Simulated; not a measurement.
# Run report: Ge$_{7}$Sb$_{8}$Te$_{20}$As, geometry relaxation (part 1 of 4)

- system: Ge$_{7}$Sb$_{8}$Te$_{20}$As (defect cell, 36 atoms in the cell)
- method: DFT PBE, scalar-relativistic, plane waves, PAW, spin-polarised

The structure derives from a Materials Project entry.

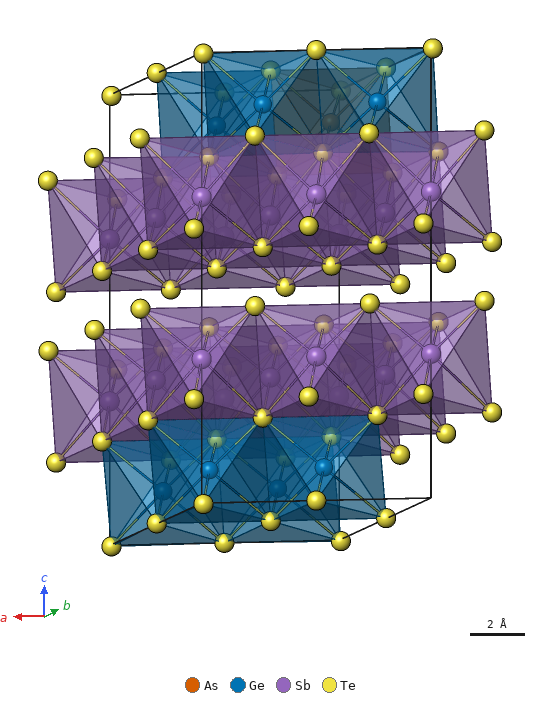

Figure 1. The input geometry (polyhedral view of the cell of the calculation, seen at an oblique angle; polyhedra are completed across the faces of the cell). An atom can appear more than once, as a periodic image.

**Input file**
```yaml
crystal:
  lattice:
    - [8.588129, 0.0, 0.0]
    - [-4.294064, 7.437538, 0.0]
    - [0.0, 0.0, 17.101346]
  atoms:
    - { symbol: As, position: [0.1727586209, 0.3411279908, 0.8976930379], spin: 0.5 }
    - { symbol: Ge, position: [0.166667, 0.833333, 0.897105] }
    - { symbol: Ge, position: [0.666667, 0.333333, 0.897105] }
    - { symbol: Ge, position: [0.666667, 0.833333, 0.897105] }
    - { symbol: Ge, position: [0.333333, 0.166667, 0.102895] }
    - { symbol: Ge, position: [0.333333, 0.666667, 0.102895] }
    - { symbol: Ge, position: [0.833333, 0.166667, 0.102895] }
    - { symbol: Ge, position: [0.833333, 0.666667, 0.102895] }
    - { symbol: Sb, position: [0.0, 0.0, 0.679932] }
    - { symbol: Sb, position: [0.0, 0.5, 0.679932] }
    - { symbol: Sb, position: [0.5, 0.0, 0.679932] }
    - { symbol: Sb, position: [0.5, 0.5, 0.679932] }
    - { symbol: Sb, position: [0.0, 0.0, 0.320068] }
    - { symbol: Sb, position: [0.0, 0.5, 0.320068] }
    - { symbol: Sb, position: [0.5, 0.0, 0.320068] }
    - { symbol: Sb, position: [0.5, 0.5, 0.320068] }
    - { symbol: Te, position: [-0.009326123, -0.0035479998, -0.0017345172], spin: 0.5 }
    - { symbol: Te, position: [-0.0052948468, 0.4987774437, 0.0021735226], spin: 0.5 }
    - { symbol: Te, position: [0.5, 0.0, 0.0] }
    - { symbol: Te, position: [0.4993092424, 0.5029418937, 0.001255057], spin: 0.5 }
    - { symbol: Te, position: [0.3386833688, 0.172473983, 0.7973601174], spin: 0.5 }
    - { symbol: Te, position: [0.3373651266, 0.6689838016, 0.8013974356], spin: 0.5 }
    - { symbol: Te, position: [0.8347892837, 0.1680103008, 0.798164236], spin: 0.5 }
    - { symbol: Te, position: [0.833333, 0.666667, 0.798458] }
    - { symbol: Te, position: [0.166667, 0.333333, 0.201542] }
    - { symbol: Te, position: [0.166667, 0.833333, 0.201542] }
    - { symbol: Te, position: [0.666667, 0.333333, 0.201542] }
    - { symbol: Te, position: [0.666667, 0.833333, 0.201542] }
    - { symbol: Te, position: [0.166667, 0.333333, 0.580108] }
    - { symbol: Te, position: [0.166667, 0.833333, 0.580108] }
    - { symbol: Te, position: [0.666667, 0.333333, 0.580108] }
    - { symbol: Te, position: [0.666667, 0.833333, 0.580108] }
    - { symbol: Te, position: [0.333333, 0.166667, 0.419892] }
    - { symbol: Te, position: [0.333333, 0.666667, 0.419892] }
    - { symbol: Te, position: [0.833333, 0.166667, 0.419892] }
    - { symbol: Te, position: [0.833333, 0.666667, 0.419892] }
magnetization:
  spin_polarized: true
basis:
  ecutwfc: 420
  fft_grid_basis: typed
kpoints:
  mp_grid: { grid: [3, 3, 1] }
hamiltonian:
  xc: pbe
  pseudopotentials: { kind: paw }
scf:
  occupations: { method: gaussian, width: 0.05 }
output:
  forces: true
  stress: false
  eigenvalues: false
  bader: false
  write_density: false
  volumetric_format: npy
  populations: true
relax:
  adjacent_minimum: "off"
  max_steps: 30
  f_tol: 0.05
```

Launched with:
```bash
dft run input.yaml --threads 8 --pin off --max-ram 16384MiB --backend cpu --events-out ev --progress --plain --runs-dir out
```

**Output**
```
settings of this run that can trade accuracy for cost: output.eigenvalues: false. Do not mix this run's numbers with those of runs without the same settings; the input reference describes each key
Engine: dft, x86_64-unknown-linux-gnu
Pseudopotentials: kind: paw
Pseudopotential: As, paw, valence charge 15, recommended cutoff 420 eV (normal), As.paw
Pseudopotential: Ge, paw, valence charge 14, recommended cutoff 420 eV (normal), Ge.paw
Pseudopotential: Sb, paw, valence charge 15, recommended cutoff 420 eV (normal), Sb.paw
Pseudopotential: Te, paw, valence charge 16, recommended cutoff 420 eV (normal), Te.paw
Functional definition: PBE
  parameter kappa = 0.804
  parameter beta = 0.06672455060314922
  exchange = pbe_x(kappa = kappa, mu = beta*pi^2/3)
  correlation = pbe_c(beta = beta)
Crystal: 36 atoms, lattice volume = 1092.341 Å³
Basis set: ecut = 420 eV, 21351 PW (Γ), exchange–correlation on 120×120×240 points (8 copies of the dense FFT grid, shifted against one another)
Bands: 334, of which v1, the nominal top of the filled ones, is band 277 counted from 1 (276 counted from 0)
Symmetry: 1 space group operations
Space group: P1 (ITA 1), of the structure as read, at distance tolerance 1.0e-4 Å
Magnetic group: BNS 1.1 (UNI 1), of the structure as read, at distance tolerance 1.0e-4 Å
k-points: 5 of 9 (time reversal used)
Non-local potential: As, projectors of the file, l = 0: 2, l = 1: 2, l = 2: 3, l = 3: 1
Non-local potential: Ge, projectors of the file, l = 0: 2, l = 1: 2, l = 2: 3, l = 3: 1
Non-local potential: Sb, projectors of the file, l = 0: 2, l = 1: 2, l = 2: 2, l = 3: 2
Non-local potential: Te, projectors of the file, l = 0: 2, l = 1: 2, l = 2: 2, l = 3: 2
PAW form: soft (Blöchl's): semilocal exchange-correlation on the pseudo side does not see the compensation charge
PAW one-centre angular grid: As, 590 points (default); XC on 64 Gauss nodes
PAW one-centre angular grid: Ge, 590 points (default); XC on 64 Gauss nodes
PAW one-centre angular grid: Sb, 590 points (default); XC on 64 Gauss nodes
PAW one-centre angular grid: Te, 590 points (default); XC on 64 Gauss nodes
Initial density: superposition of atomic densities (chi_scale 0.1, normalization cell)
Starting moments: Σ|m| = 3.5 μB on 7 of 36 sites
Initial wavefunctions: pseudopotential atomic-orbital guess
Functional: x = pbe(κ = 0.804, μ = 0.2195149727645171), c = pbe(β = 0.06672455060314922)
iter 1 solved again at ethr=1.32e-3 eV; its pass at ethr=3.10e-3 eV (dr2=7.28e0 eV) is discarded
SCF iter   1: F=—  HF=-226399.626076 eV  |F-HF|=—  |Δ(HF+E_count)|=         —  Δρ=1.34e-2 (↑1.33e-2 ↓1.34e-2)  dr2=7.34e0  dr2_m=1.28e0  M=0.311 μB ∫|m|=0.443 μB  β_m=0.30  ethr=1.32e-3  ⟨swp⟩=3.2  Hψ=16466  notcnv=0
preconditioner: auto → Resta (q_TF=auto, 2.436 Å⁻¹)  ε∞=4.5  [insulator: Δε(μ)=0.158 eV  Ē_g=8.306 eV  σ=0.050 eV  W_gap=0.53  n_scr=270 (ndim 8)  ℏωp=15.6 eV  f_vac=0.005  D(μ)=11.90/eV (n_scr^D=48)  ε∞_Penn≈4.5]
spin=Collinear: Resta preconditioning applied to the charge; magnetization (m = ρ↑ − ρ↓) channel mixes plain (no charge-response kernel on spin).
SCF iter   2: F=—  HF=-226399.167072 eV  |F-HF|=—  |Δ(HF+E_count)|=   4.59e-1  Δρ=9.65e-3 (↑9.65e-3 ↓9.36e-3)  dr2=1.95e0  dr2_m=6.39e-1  M=0.245 μB ∫|m|=0.352 μB  β_m=0.30  ethr=1.32e-3  ⟨swp⟩=3.4  Hψ=4083  notcnv=0
preconditioner: auto → Kerker (q_TF=auto, 2.436 Å⁻¹)  [metal: Δε(μ)=0.033 eV  Ē_g=8.299 eV  σ=0.050 eV  W_gap=0.35  n_scr=270 (ndim 8)  ℏωp=15.6 eV  f_vac=0.006  D(μ)=11.66/eV (n_scr^D=48)]
spin=Collinear: Kerker preconditioning applied to the charge; magnetization (m = ρ↑ − ρ↓) channel mixes plain (no charge-response kernel on spin).
SCF iter   3: F=—  HF=-226399.132336 eV  |F-HF|=—  |Δ(HF+E_count)|=   3.47e-2  Δρ=7.05e-3 (↑7.05e-3 ↓6.85e-3)  dr2=1.06e0  dr2_m=3.18e-1  M=0.216 μB ∫|m|=0.295 μB  β_m=0.30  ethr=3.52e-4  ⟨swp⟩=1.5  Hψ=3864  notcnv=0  defer=8
SCF iter   4: F=—  HF=-226399.079561 eV  |F-HF|=—  |Δ(HF+E_count)|=   5.28e-2  Δρ=4.08e-3 (↑4.08e-3 ↓4.05e-3)  dr2=4.47e-2  dr2_m=1.58e-1  M=0.182 μB ∫|m|=0.246 μB  β_m=0.30  ethr=1.92e-4  ⟨swp⟩=3.0  Hψ=3803  notcnv=0  defer=26
SCF iter   5: F=—  HF=-226399.096621 eV  |F-HF|=—  |Δ(HF+E_count)|=   1.71e-2  Δρ=2.87e-3 (↑2.87e-3 ↓2.86e-3)  dr2=2.16e-2  dr2_m=7.89e-2  M=0.159 μB ∫|m|=0.208 μB  β_m=0.30  ethr=8.08e-6  ⟨swp⟩=2.0  Hψ=3797  notcnv=0  defer=26
SCF iter   6: F=—  HF=-226399.111858 eV  |F-HF|=—  |Δ(HF+E_count)|=   1.52e-2  Δρ=2.00e-3 (↑1.98e-3 ↓2.00e-3)  dr2=2.26e-3  dr2_m=3.94e-2  M=0.142 μB ∫|m|=0.179 μB  β_m=0.30  ethr=3.90e-6  ⟨swp⟩=2.2  Hψ=4864  notcnv=0  defer=265
SCF iter   7: F=—  HF=-226399.115719 eV  |F-HF|=—  |Δ(HF+E_count)|=   3.86e-3  Δρ=1.42e-3 (↑1.40e-3 ↓1.42e-3)  dr2=8.67e-4  dr2_m=1.97e-2  M=0.125 μB ∫|m|=0.155 μB  β_m=0.30  ethr=4.08e-7  ⟨swp⟩=2.0  Hψ=5867  notcnv=0  defer=472
SCF iter   8: F=—  HF=-226399.118126 eV  |F-HF|=—  |Δ(HF+E_count)|=   2.41e-3  Δρ=1.00e-3 (↑9.90e-4 ↓1.00e-3)  dr2=3.49e-4  dr2_m=9.86e-3  M=0.111 μB ∫|m|=0.136 μB  β_m=0.30  ethr=1.57e-7  ⟨swp⟩=2.0  Hψ=5644  notcnv=0  defer=472
Mixer restart at iter 8: flushing history
spin-set hold released at iteration 8 (site moments contracting): the magnetisation degrees of freedom join the quasi-Newton model from the next iteration; the mixer history was flushed
SCF iter   9: F=—  HF=-226399.119119 eV  |F-HF|=—  |Δ(HF+E_count)|=   9.93e-4  Δρ=7.10e-4 (↑7.02e-4 ↓7.10e-4)  dr2=2.40e-4  dr2_m=4.95e-3  M=0.100 μB ∫|m|=0.120 μB  β_m=0.65  ethr=6.31e-8  ⟨swp⟩=2.0  Hψ=4645  notcnv=0  defer=472
SCF iter  10: F=—  HF=-226399.120440 eV  |F-HF|=—  |Δ(HF+E_count)|=   1.32e-3  Δρ=5.35e-5 (↑4.61e-5 ↓5.35e-5)  dr2=5.46e-5  dr2_m=2.12e-5  M=0.057 μB ∫|m|=0.068 μB  β_m=0.63  ethr=4.34e-8  ⟨swp⟩=2.0  Hψ=4657  notcnv=0  defer=472
SCF iter  11: F=—  HF=-226399.120475 eV  |F-HF|=—  |Δ(HF+E_count)|=   3.52e-5  Δρ=3.82e-5 (↑3.61e-5 ↓3.82e-5)  dr2=3.17e-5  dr2_m=1.23e-5  M=0.047 μB ∫|m|=0.057 μB  β_m=0.82  ethr=9.88e-9  ⟨swp⟩=3.0  Hψ=7919  notcnv=0
SCF iter  12: F=—  HF=-226399.120529 eV  |F-HF|=—  |Δ(HF+E_count)|=   5.40e-5  Δρ=2.09e-5 (↑1.95e-5 ↓2.09e-5)  dr2=9.52e-6  dr2_m=3.69e-6  M=0.029 μB ∫|m|=0.035 μB  β_m=0.91  ethr=5.73e-9  ⟨swp⟩=3.2  Hψ=7916  notcnv=0
SCF iter  13: F=—  HF=-226399.120552 eV  |F-HF|=—  |Δ(HF+E_count)|=   2.27e-5  Δρ=6.96e-6 (↑6.50e-6 ↓6.96e-6)  dr2=1.03e-6  dr2_m=4.26e-7  M=0.010 μB ∫|m|=0.013 μB  β_m=0.95  ethr=1.72e-9  ⟨swp⟩=3.1  Hψ=7519  notcnv=0
SCF iter  14: F=-226399.120554 eV  HF=-226399.120554 eV  |F-HF|=3.27e-8  |Δ(HF+E_count)|=   2.35e-6  Δρ=3.25e-6 (↑3.25e-6 ↓2.66e-6)  dr2=2.28e-7  dr2_m=7.40e-8  M=0.004 μB ∫|m|=0.005 μB  ethr=1.86e-10  ⟨swp⟩=3.0  Hψ=7090  notcnv=0
WARN: the starting moments were not kept: the SCF closed with an absolute magnetisation of 5.2e-3 μB, where they sum to 3.5 μB in size (7 sites). That is at most 0.1 of that sum. Measured as dr2_m measures the in/out step, that magnetisation stands 4.3e-7 eV from none, at or under the dr2_threshold of 6.3e-5 eV: it is no larger than a step whose dr2_m would equal this threshold. The system may hold no moment; this SCF shows only that its start led to no more than that. To try another start: raise the starting moments (crystal.atoms[].spin, magnetization.per_species, magnetization.initial_magnetization, or on a non-collinear deck that types none of these the spinor_matrix: blocks that start its atoms; where the total moment is fixed, keep their sum and leave initial_magnetization as it is; typed ones take the place of any that the run laid by itself, positive ones on a crystal's lanthanoids without a Hubbard term where scf.initial_density.shell_occupations: [] is typed) or, if the notice of its spin-set hold's release reads "site moments contracting" or "site moments show no strong build", lengthen the hold (scf.mixing.spin_hold: { on: { confirm: 4 } }). Each may lead to a state that holds a moment. A second SCF, from the converged charge density, with the starting moments and any scf.initial_density.shell_occupations laid on it anew, would have followed, and was not run: the deck does not ask for one (magnetization.retry_lost_moments is false, the default). To let it run, set magnetization.retry_lost_moments: true and run the deck again, where that key's refused combinations let it; where memory then withholds it, that run's warning says so.
SCF 1 converged in 14 iterations: F = -226399.120554 eV  dr2 = 2.28e-7
  greatest PAW one-centre occupation: 0.999 electrons in one spin orbital (limit 2), on the As atom at site 0 (counted from 0), in its partial waves of l = 2
relax step   1: F+E_penalty+E_count = -226399.12055445 eV  Δ(F+E_penalty+E_count) = +0.000e0 eV  max|allowed force component| = 2.497e-1 eV/Å  Δτ_max = 0.0000 Å  (14 SCF iters, dr2 threshold 6.25e-5 eV, accepted)
Initial density: handed on by an earlier stage of this run
Starting moments: Σ|m| = 3.5 μB on 7 of 36 sites; this step starts from the density that it was given
Initial wavefunctions: those handed on with the density
iter 1 solved again at ethr=3.99e-5 eV; its pass at ethr=3.10e-3 eV (dr2=2.21e-1 eV) is discarded
SCF iter   1: F=—  HF=-226399.154122 eV  |F-HF|=—  |Δ(HF+E_count)|=         —  Δρ=3.18e-3 (↑2.98e-3 ↓3.18e-3)  dr2=2.13e-1  dr2_m=7.64e-2  M=0.002 μB ∫|m|=0.096 μB  β_m=0.30  ethr=3.99e-5  ⟨swp⟩=2.0  Hψ=12171  notcnv=0  defer=472
preconditioner: auto → Kerker (q_TF=auto, 2.436 Å⁻¹)  [metal: Δε(μ)=0.049 eV  Ē_g=8.297 eV  σ=0.050 eV  W_gap=0.45  n_scr=270 (ndim 8)  ℏωp=15.6 eV  f_vac=0.016  D(μ)=10.05/eV (n_scr^D=36)]
spin=Collinear: Kerker preconditioning applied to the charge; magnetization (m = ρ↑ − ρ↓) channel mixes plain (no charge-response kernel on spin).
SCF iter   2: F=—  HF=-226399.173310 eV  |F-HF|=—  |Δ(HF+E_count)|=   1.92e-2  Δρ=2.31e-3 (↑2.18e-3 ↓2.31e-3)  dr2=1.39e-1  dr2_m=3.91e-2  M=0.002 μB ∫|m|=0.073 μB  β_m=0.65  ethr=3.85e-5  ⟨swp⟩=1.0  Hψ=2868  notcnv=0  defer=472
SCF iter   3: F=—  HF=-226399.192368 eV  |F-HF|=—  |Δ(HF+E_count)|=   1.91e-2  Δρ=2.59e-4 (↑2.56e-4 ↓2.59e-4)  dr2=1.31e-2  dr2_m=2.20e-4  M=0.001 μB ∫|m|=0.004 μB  β_m=0.82  ethr=2.51e-5  ⟨swp⟩=2.0  Hψ=3836  notcnv=0  defer=472
SCF iter   4: F=—  HF=-226399.192500 eV  |F-HF|=—  |Δ(HF+E_count)|=   1.33e-4  Δρ=1.07e-4 (↑1.06e-4 ↓1.07e-4)  dr2=4.70e-3  dr2_m=2.68e-5  M=0.001 μB ∫|m|=0.002 μB  β_m=0.79  ethr=2.36e-6  ⟨swp⟩=2.0  Hψ=4636  notcnv=0  defer=472
SCF iter   5: F=—  HF=-226399.192273 eV  |F-HF|=—  |Δ(HF+E_count)|=   2.27e-4  Δρ=5.62e-5 (↑5.62e-5 ↓5.56e-5)  dr2=1.28e-3  dr2_m=3.49e-6  M=0.000 μB ∫|m|=0.002 μB  β_m=0.75  ethr=8.49e-7  ⟨swp⟩=2.0  Hψ=4638  notcnv=0  defer=472
SCF iter   6: F=—  HF=-226399.192074 eV  |F-HF|=—  |Δ(HF+E_count)|=   1.99e-4  Δρ=3.39e-5 (↑3.39e-5 ↓3.30e-5)  dr2=3.35e-4  dr2_m=4.42e-7  M=-0.000 μB ∫|m|=0.001 μB  β_m=0.84  ethr=2.32e-7  ⟨swp⟩=2.0  Hψ=4242  notcnv=0  defer=472
SCF iter   7: F=—  HF=-226399.192074 eV  |F-HF|=—  |Δ(HF+E_count)|=   4.99e-7  Δρ=1.04e-5 (↑1.04e-5 ↓1.02e-5)  dr2=1.45e-5  dr2_m=7.96e-8  M=-0.000 μB ∫|m|=0.000 μB  β_m=0.92  ethr=6.06e-8  ⟨swp⟩=2.0  Hψ=4068  notcnv=0  defer=472
SCF iter   8: F=—  HF=-226399.192076 eV  |F-HF|=—  |Δ(HF+E_count)|=   1.89e-6  Δρ=4.89e-6 (↑4.89e-6 ↓4.83e-6)  dr2=4.74e-6  dr2_m=1.46e-9  M=-0.000 μB ∫|m|=0.000 μB  β_m=0.81  ethr=7.05e-10  ⟨swp⟩=4.0  Hψ=9675  notcnv=0
SCF iter   9: F=-226399.192075 eV  HF=-226399.192075 eV  |F-HF|=4.50e-7  |Δ(HF+E_count)|=   6.42e-7  Δρ=2.30e-6 (↑2.30e-6 ↓2.24e-6)  dr2=8.95e-7  dr2_m=3.19e-9  M=-0.000 μB ∫|m|=0.000 μB  ethr=7.05e-10  ⟨swp⟩=3.0  Hψ=7918  notcnv=0
the starting moments were not kept: the SCF closed with an absolute magnetisation of 6.3e-5 μB, where they sum to 3.5 μB in size (7 sites). That is at most 0.1 of that sum. Measured as dr2_m measures the in/out step, that magnetisation stands 8.0e-11 eV from none, at or under the dr2_threshold of 3.9e-6 eV: it is no larger than a step whose dr2_m would equal this threshold.
SCF 2 converged in 9 iterations: F = -226399.192075 eV  dr2 = 8.95e-7
relax step   2: F+E_penalty+E_count = -226399.19207463 eV  Δ(F+E_penalty+E_count) = -7.152e-2 eV  max|allowed force component| = 2.199e-1 eV/Å  Δτ_max = 0.1831 Å  (9 SCF iters, dr2 threshold 3.90e-6 eV, accepted)
```

Run time: the run behind this (36 atoms in its input) took 5.3 min of wall time on 8 threads of AMD EPYC 7R43 (Zen 3), with a peak memory of 12 GiB. The host was shared, so the time is rough. The program was a development build.
